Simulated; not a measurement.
Single-point calculation of Fe2Pt

System: Fe2Pt (P-3m1, 6 atoms in the cell).
Method: DFT PBE, scalar-relativistic, plane waves, PAW, spin-polarised.

The structure derives from a Materials Project entry. It belongs to a series of runs on one base structure; here: the relaxed cell repeated 2 times. Figures and captions count atoms from 1; the log counts them from 0 in places.

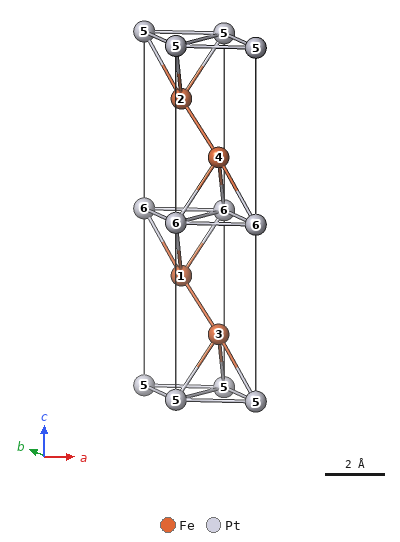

*The input geometry (ball-and-stick view of the cell of the calculation, seen slightly off an axis; atoms are numbered from 1 in the order of the input).*

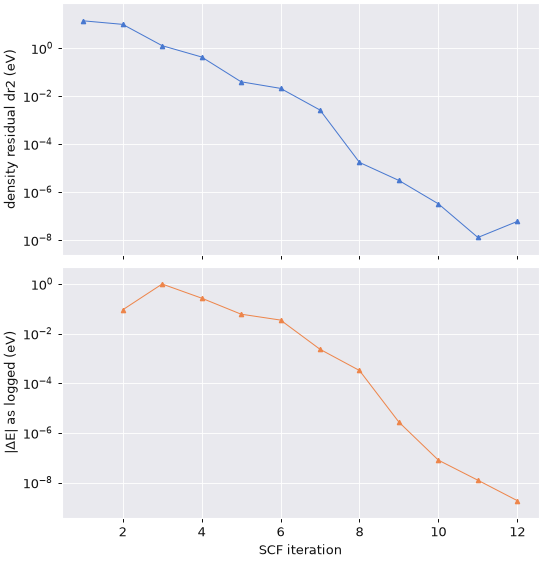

*Convergence of the self-consistent field: density residual dr2 and size of the energy change against the SCF iteration.*

The residual comes down, with one marked jump up, by a factor of about 5, at step 12.

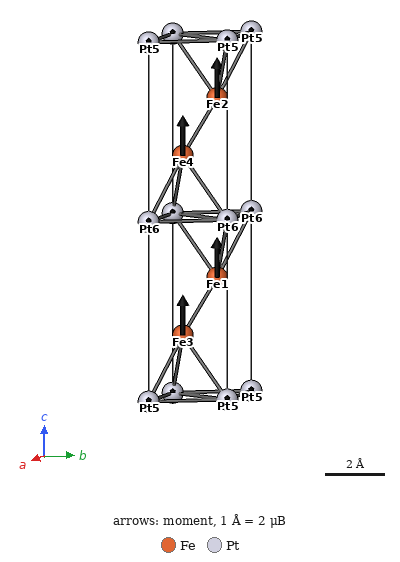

*Magnetic moments of the sites as black arrows (ball-and-stick view of the cell of the calculation, seen slightly off an axis; atoms are numbered from 1 in the order of the input); small moments hardly show. The run is collinear, so the axis drawn is arbitrary.*

Site moments: all 4 Fe atoms (2.81 μB); Pt5, Pt6 (0.33 μB). They are counted near the atoms and needn't add up to the moment of the cell.

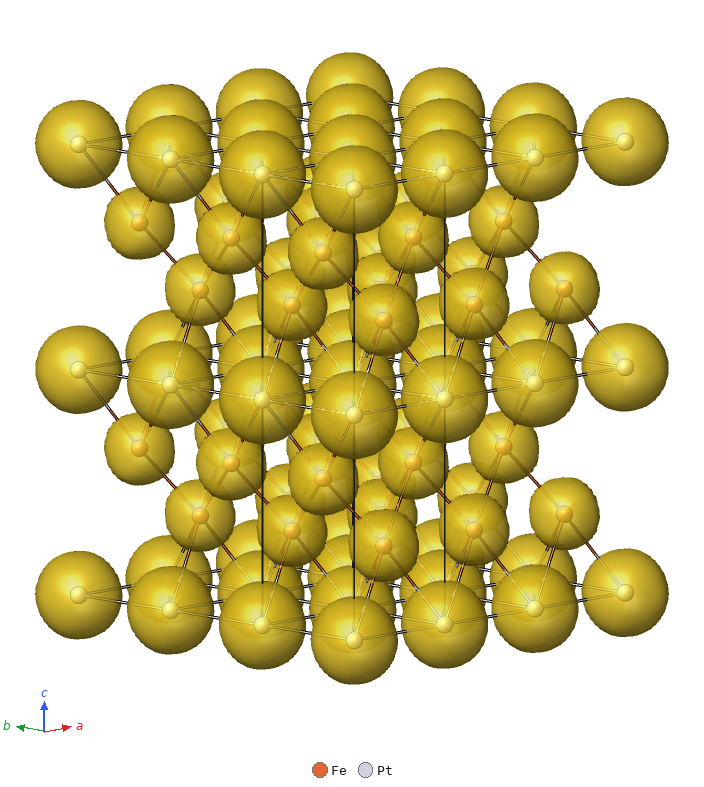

*Isosurface of the valence pseudo-density at 0.5 e/Å³ (yellow), seen at an oblique angle. Sticks mark near contacts. The outline is the calculation cell.*

At this value the density breaks into separate islands; it holds about 85 % of the electrons treated as valence (semicore included). It is pinched off along the Fe–Fe (2.45 Å), Fe–Pt (2.69 Å) and Pt–Pt (2.76 Å) contacts. On the grid the lowest density along these lines, outside the cores, is 0.37 e/Å³ (Fe–Fe, 2.45 Å), 0.32 e/Å³ (Fe–Pt, 2.69 Å) and 0.39 e/Å³ (Pt–Pt, 2.76 Å). Core electrons are frozen (PAW), so the fields are smoothed inside the atomic spheres.

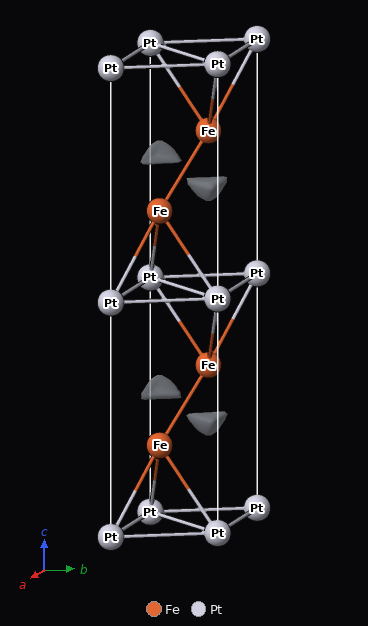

*Isosurface of the ELF at 0.4 (grey), seen slightly off an axis. Only the valence region is drawn (cores and ρ < 0.01 e/Å³ removed). Sticks mark near contacts. The outline is the calculation cell.*

Values along the shortest contacts: Fe–Fe (2.45 Å): the ELF is about 0.25 at the midpoint; no shared electron pair. Fe–Pt (2.69 Å): the ELF is about 0.30 at the midpoint (no localised pair between them).

These pictures come from the run below.

### Input
```yaml
crystal:
  lattice:
    - [2.7594431278, 0.0, 0.0]
    - [-1.3797215639, 2.389747849, 0.0]
    - [0.0, 0.0, 12.3820331392]
  atoms:
    - { symbol: Fe, position: [0.3333333333, 0.6666666667, 0.3252693917], spin: 3.08 }
    - { symbol: Fe, position: [0.3333333333, 0.6666666667, 0.8252693917], spin: 3.08 }
    - { symbol: Fe, position: [0.6666666667, 0.3333333333, 0.1747306083], spin: 3.08 }
    - { symbol: Fe, position: [0.6666666667, 0.3333333333, 0.6747306083], spin: 3.08 }
    - { symbol: Pt, position: [0.0, 0.0, 0.0], spin: 0.35 }
    - { symbol: Pt, position: [0.0, 0.0, 0.5], spin: 0.35 }
basis:
  ecutwfc: 420
kpoints:
  mp_grid: { grid: [12, 12, 4] }
hamiltonian:
  xc: pbe
scf:
  occupations: { method: gaussian, width: 0.15 }
output:
  forces: true
  stress: true
  eigenvalues: true
  populations: true
  write_density: true
  write_potential: true
  elf: true
  volumetric_format: npy
magnetization:
  spin_polarized: true
```

Launch command:
```bash
dft run input.yaml --threads 2 --pin off --max-ram 5120MiB --backend cpu --events-out ev --progress --plain --runs-dir out
```

### Output
```
Engine: dft, x86_64-unknown-linux-gnu
Pseudopotentials: kind: paw
Pseudopotential: Fe, paw, valence charge 16, recommended cutoff 420 eV (normal), Fe.paw
Pseudopotential: Pt, paw, valence charge 18, recommended cutoff 420 eV (normal), Pt.paw
Functional definition: PBE
  parameter kappa = 0.804
  parameter beta = 0.06672455060314922
  exchange = pbe_x(kappa = kappa, mu = beta*pi^2/3)
  correlation = pbe_c(beta = beta)
Crystal: 6 atoms, lattice volume = 81.652 Å³
Basis set: ecut = 420 eV, 1583 PW (Γ), exchange–correlation on 40×40×180 points (8 copies of the dense FFT grid, shifted against one another)
Bands: 68, of which v1, the nominal top of the filled ones, is band 50 counted from 1 (49 counted from 0)
Symmetry: 24 space group operations
Space group: P-3m1 (ITA 164), of the structure as read, at distance tolerance 4.3e-5 Å
Magnetic group: BNS 164.85 (UNI 1315), of the structure as read, at distance tolerance 4.3e-5 Å
k-points: 69 of 576
Non-local potential: Fe, projectors of the file, l = 0: 3, l = 1: 2, l = 2: 3, l = 3: 1
Non-local potential: Pt, projectors of the file, l = 0: 3, l = 1: 2, l = 2: 2, l = 3: 1
PAW form: soft (Blöchl's): semilocal exchange-correlation on the pseudo side does not see the compensation charge
PAW one-centre angular grid: Fe, 590 points (default); XC on 64 Gauss nodes
PAW one-centre angular grid: Pt, 590 points (default); XC on 64 Gauss nodes
Initial density: superposition of atomic densities (chi_scale 0.1, normalization cell)
Starting moments: Σ|m| = 13.02 μB on 6 of 6 sites
Initial wavefunctions: pseudopotential atomic-orbital guess
Functional: x = pbe(κ = 0.804, μ = 0.2195149727645171), c = pbe(β = 0.06672455060314922)
SCF iter   1: F=—  HF=-42967.133018 eV  |F-HF|=—  |Δ(HF+E_count)|=         —  Δρ=5.31e-2 (↑4.15e-2 ↓5.31e-2)  dr2=1.38e1  dr2_m=1.91e-1  M=11.586 μB ∫|m|=11.750 μB  β_m=0.30  ethr=3.10e-3  ⟨swp⟩=5.2  Hψ=29543  notcnv=0  defer=133
Mixer restart at iter 1: flushing history
preconditioner: auto → Kerker (q_TF=auto, 2.822 Å⁻¹)  [metal: Δε(μ)=0.002 eV  Ē_g=8.452 eV  σ=0.150 eV  W_gap=0.01  n_scr=40 (ndim 8)  ℏωp=29.6 eV  f_vac=0.000  D(μ)=8.10/eV (n_scr^D=94)]
spin=Collinear: Kerker preconditioning applied to the charge; magnetization (m = ρ↑ − ρ↓) channel mixes plain (no charge-response kernel on spin).
SCF iter   2: F=—  HF=-42967.223839 eV  |F-HF|=—  |Δ(HF+E_count)|=   9.08e-2  Δρ=3.80e-2 (↑2.88e-2 ↓3.80e-2)  dr2=9.82e0  dr2_m=1.23e-1  M=11.557 μB ∫|m|=11.783 μB  β_m=0.64  ethr=3.10e-3  ⟨swp⟩=2.0  Hψ=12140  notcnv=0  defer=968
SCF iter   3: F=—  HF=-42968.222830 eV  |F-HF|=—  |Δ(HF+E_count)|=   9.99e-1  Δρ=1.74e-2 (↑1.74e-2 ↓1.50e-2)  dr2=1.27e0  dr2_m=9.16e-3  M=11.514 μB ∫|m|=11.913 μB  β_m=0.59  ethr=3.10e-3  ⟨swp⟩=3.0  Hψ=17444  notcnv=0  defer=962
SCF iter   4: F=—  HF=-42967.953748 eV  |F-HF|=—  |Δ(HF+E_count)|=   2.69e-1  Δρ=1.05e-2 (↑1.05e-2 ↓6.24e-3)  dr2=4.29e-1  dr2_m=1.19e-2  M=11.632 μB ∫|m|=12.081 μB  β_m=0.67  ethr=1.27e-3  ⟨swp⟩=2.2  Hψ=14460  notcnv=0  defer=948
SCF iter   5: F=—  HF=-42968.014597 eV  |F-HF|=—  |Δ(HF+E_count)|=   6.08e-2  Δρ=5.50e-3 (↑4.15e-3 ↓5.50e-3)  dr2=3.97e-2  dr2_m=9.75e-3  M=11.797 μB ∫|m|=12.248 μB  β_m=0.84  ethr=4.29e-4  ⟨swp⟩=2.0  Hψ=11629  notcnv=0  defer=948
SCF iter   6: F=—  HF=-42968.049797 eV  |F-HF|=—  |Δ(HF+E_count)|=   3.52e-2  Δρ=2.61e-3 (↑2.14e-3 ↓2.61e-3)  dr2=2.11e-2  dr2_m=1.78e-4  M=11.837 μB ∫|m|=12.305 μB  β_m=0.79  ethr=3.97e-5  ⟨swp⟩=2.0  Hψ=15121  notcnv=0  defer=948
SCF iter   7: F=—  HF=-42968.047454 eV  |F-HF|=—  |Δ(HF+E_count)|=   2.34e-3  Δρ=9.35e-4 (↑6.85e-4 ↓9.35e-4)  dr2=2.64e-3  dr2_m=2.92e-5  M=11.855 μB ∫|m|=12.323 μB  β_m=0.89  ethr=2.11e-5  ⟨swp⟩=1.1  Hψ=10623  notcnv=0  defer=942
SCF iter   8: F=—  HF=-42968.047127 eV  |F-HF|=—  |Δ(HF+E_count)|=   3.27e-4  Δρ=7.24e-5 (↑7.24e-5 ↓6.80e-5)  dr2=1.73e-5  dr2_m=1.10e-6  M=11.861 μB ∫|m|=12.330 μB  β_m=0.95  ethr=2.64e-6  ⟨swp⟩=2.2  Hψ=11282  notcnv=0  defer=942
SCF iter   9: F=—  HF=-42968.047124 eV  |F-HF|=—  |Δ(HF+E_count)|=   2.71e-6  Δρ=3.69e-5 (↑3.27e-5 ↓3.69e-5)  dr2=3.06e-6  dr2_m=3.46e-8  M=11.862 μB ∫|m|=12.332 μB  β_m=0.97  ethr=1.73e-8  ⟨swp⟩=2.3  Hψ=14269  notcnv=0  defer=942
SCF iter  10: F=—  HF=-42968.047124 eV  |F-HF|=—  |Δ(HF+E_count)|=   7.97e-8  Δρ=8.22e-6 (↑7.63e-6 ↓8.22e-6)  dr2=3.25e-7  dr2_m=1.45e-8  M=11.862 μB ∫|m|=12.331 μB  β_m=0.98  ethr=3.06e-9  ⟨swp⟩=2.0  Hψ=11699  notcnv=0  defer=942
SCF iter  11: F=—  HF=-42968.047124 eV  |F-HF|=—  |Δ(HF+E_count)|=   1.24e-8  Δρ=2.52e-6 (↑1.62e-6 ↓2.52e-6)  dr2=1.29e-8  dr2_m=6.28e-10  M=11.862 μB ∫|m|=12.332 μB  β_m=0.99  ethr=3.25e-10  ⟨swp⟩=1.3  Hψ=9583  notcnv=0  defer=942
SCF iter  12: F=-42968.047124 eV  HF=-42968.047124 eV  |F-HF|=5.77e-8  |Δ(HF+E_count)|=   1.86e-9  Δρ=3.97e-6 (↑2.09e-6 ↓3.97e-6)  dr2=6.03e-8  dr2_m=1.39e-9  M=11.862 μB ∫|m|=12.332 μB  ethr=1.29e-11  ⟨swp⟩=11.3  Hψ=57979  notcnv=0
SCF 1 converged in 12 iterations: F = -42968.047124 eV  dr2 = 6.03e-8
  greatest PAW one-centre occupation: 1.002 electrons in one spin orbital (limit 2), on the Fe atom at site 3 (counted from 0), in its partial waves of l = 1
SCF converged after 12 iterations
Magnetization: 11.8623 μB (55.9311 up, 44.0689 down)
Absolute magnetization: 12.3326 μB (∫|ρ↑−ρ↓|, with the PAW one-centre terms)
Spin contamination: 0.2666 ħ² per cell (⟨S²⟩ above its minimum at these occupations)
Per-site moments (μB) at R_I (Å): [(2.8106529175434516, 1.011473446836075), (2.810652917543453, 1.011473446836076), (2.810652917543453, 1.011473446836075), (2.8106529175434543, 1.011473446836076), (0.32680750873034775, 1.1083127376653705), (0.3268075087303478, 1.1083127376653705)]
Free energy (F): -42968.047124 eV
Harris-Foulkes:  -42968.047124 eV  (|F-HF|=5.77e-8)
Internal energy: -42967.973221 eV  (E = F + TS)
E sigma→0 (E₀):  -42968.010172 eV
Entropy (-TS):   -0.073904 eV (-12.317 meV/atom)
Fermi energy:    19.062368 eV
--- Per-component energies (eV) ---
  E_band       = -1250.933645
  E_kinetic    = 2663.837070
  E_local      = -11874.982103  (includes V_loc(G=0)·N_el)
  E_nonlocal   = 1287.342725
  E_hartree    = 4832.115092
  E_xc         = -991.009539
  E_vxc        = -1207.288995  (∫ρ·V_xc dr)
  E_paw        = -24380.671459  (= ΣΔE_a)
  E_vpaw       = -1784.084573  (= ΣTr[D̂ρ^β])
  E_aug_tail   = 0.004298  (compensation charges beyond the density's cutoff)
  E_ewald      = -14504.609305
  E_smearing   = -0.073904  (= −TS)
  E_closure    = 0.000000  (closes the sum)
  Σ components = -42968.047124   (vs F -42968.047124, Δ=0.00e0)
--- Forces (eV/Å), atoms counted from 1 ---
  atom   1  Fe     0.00000000    -0.00000000     0.03619962
  atom   2  Fe    -0.00000000    -0.00000000     0.03619962
  atom   3  Fe    -0.00000000     0.00000000    -0.03619962
  atom   4  Fe     0.00000000     0.00000000    -0.03619962
  atom   5  Pt     0.00000000     0.00000000     0.00000000
  atom   6  Pt     0.00000000     0.00000000    -0.00000000
  max |Σ_I F_I| component: 2.08e-17 eV/Å
--- Stress (GPa, compression-positive) ---
        0.303931       0.000000      -0.000000
        0.000000       0.303931       0.000000
        0.000000       0.000000       0.172574
  P = ⅓ Tr σ = 0.2601 GPa (2.601 kbar)
--- Band table (eV; the first three rows and the last of 138) ---
  k-point 0 ↑: bands = ["-79.6963", "-79.6963", "-69.5991", "-69.5990", "-69.5475", "-69.5474", "-35.7736", "-35.7656", "-35.5602", "-35.5602", "-35.5600", "-35.5600", "-35.5519", "-35.5425", "-35.5048", "-35.5048", "-35.5046", "-35.5046", "-33.9299", "-33.9284", "-33.7511", "-33.7511", "-33.7511", "-33.7511", "9.6588", "10.1456", "11.7076", "12.2647", "13.1633", "13.8425", "15.2047", "15.2047", "15.2080", "15.2080", "15.4698", "16.0026", "16.0026", "16.0186", "16.0936", "16.0936", "16.1149", "16.1149", "16.2941", "16.2941", "16.4028", "16.4604", "17.0409", "17.0736", "17.0736", "17.0942", "17.0942", "17.2284", "17.2284", "17.8697", "17.8697", "17.8757", "17.8757", "18.5558", "18.5558", "19.4795", "25.5923", "29.9770", "30.6844", "34.1336", "34.2624", "35.2497", "37.5003", "37.6581"]
  k-point 1 ↑: bands = ["-79.6963", "-79.6963", "-69.5991", "-69.5990", "-69.5475", "-69.5474", "-35.7725", "-35.7668", "-35.5601", "-35.5601", "-35.5600", "-35.5600", "-35.5505", "-35.5438", "-35.5048", "-35.5048", "-35.5047", "-35.5047", "-33.9297", "-33.9286", "-33.7511", "-33.7511", "-33.7511", "-33.7511", "9.7132", "10.0489", "11.8306", "12.2148", "13.2335", "13.7161", "15.2063", "15.2063", "15.2085", "15.2085", "15.4762", "15.7379", "15.9899", "15.9899", "16.0549", "16.0549", "16.1626", "16.1626", "16.2900", "16.2900", "16.4800", "16.5234", "17.0910", "17.0910", "17.1658", "17.1658", "17.2088", "17.2088", "17.4601", "17.5908", "17.5908", "18.1410", "18.1410", "18.5055", "18.5055", "19.1274", "26.0521", "28.6604", "32.0267", "34.1451", "34.2469", "34.8001", "37.2326", "37.3808"]
  k-point 2 ↑: bands = ["-79.6963", "-79.6963", "-69.5991", "-69.5991", "-69.5475", "-69.5475", "-35.7697", "-35.7697", "-35.5601", "-35.5601", "-35.5601", "-35.5601", "-35.5471", "-35.5471", "-35.5047", "-35.5047", "-35.5047", "-35.5047", "-33.9291", "-33.9291", "-33.7511", "-33.7511", "-33.7511", "-33.7511", "9.8619", "9.8619", "12.0579", "12.0579", "13.4448", "13.4448", "15.2085", "15.2085", "15.2085", "15.2085", "15.5331", "15.5331", "16.0022", "16.0022", "16.0022", "16.0022", "16.2419", "16.2419", "16.2419", "16.2419", "16.5198", "16.5198", "17.1550", "17.1550", "17.1550", "17.1550", "17.3388", "17.3388", "17.3388", "17.3388", "18.3203", "18.3203", "18.3611", "18.3611", "18.3611", "18.3611", "27.1913", "27.1913", "33.5610", "33.5610", "34.2157", "34.2157", "37.1352", "37.1352"]
  k-point 68 ↓: bands = ["-79.4678", "-79.4678", "-66.2721", "-66.2721", "-66.2721", "-66.2721", "-33.7890", "-33.7890", "-33.7890", "-33.7890", "-33.6178", "-33.6178", "-32.5096", "-32.5096", "-32.5096", "-32.5096", "-32.4668", "-32.4668", "-32.3550", "-32.3550", "-32.3271", "-32.3271", "-32.3271", "-32.3271", "14.5418", "14.5418", "14.5418", "14.5418", "14.9309", "14.9309", "14.9309", "14.9309", "15.1692", "15.1692", "16.9043", "16.9043", "17.4139", "17.4139", "17.4139", "17.4139", "18.0965", "18.0965", "19.4187", "19.4187", "19.4187", "19.4187", "19.7960", "19.7960", "20.5285", "20.5285", "20.7705", "20.7705", "20.7705", "20.7705", "23.3204", "23.3204", "24.2161", "24.2161", "24.2161", "24.2161", "25.4126", "25.4126", "26.6897", "26.6897", "26.6897", "26.6897", "29.2270", "29.2270"]
--- Löwdin populations: 6 sites ---
  site symbol       q [e]    m [muB]
     0     Fe     15.6867     2.8707
     1     Fe     15.6867     2.8707
     2     Fe     15.6867     2.8707
     3     Fe     15.6867     2.8707
     4     Pt     18.0214     0.3378
     5     Pt     18.0214     0.3378
  spilling = 0.012105 (of n_electrons = 100.000000)
```

### Results in brief

| quantity | value |
| --- | --- |
| outcome | converged |
| space group (tolerance 0.01 Å) | P-3m1 (164) |
| electrons treated | 100 |
| free energy | −42968.0471 eV |
| Fermi energy | 19.062 eV |
| gap on the k-point mesh | none (metallic) |
| net moment of the cell | 11.86 μB |
| integrated absolute moment | 12.33 μB |
| pressure | 0.26 GPa |
| largest force (length of the vector) | 0.036 eV/Å |
| hardware | 2 threads of Intel Xeon (Sapphire Rapids), 32 GiB of memory available, shared host |
| wall time | 38 s (CPU time 70 s) |
| peak memory | 0.84 GiB |

### Notes

Spin–orbit coupling is left out, which matters for Pt.
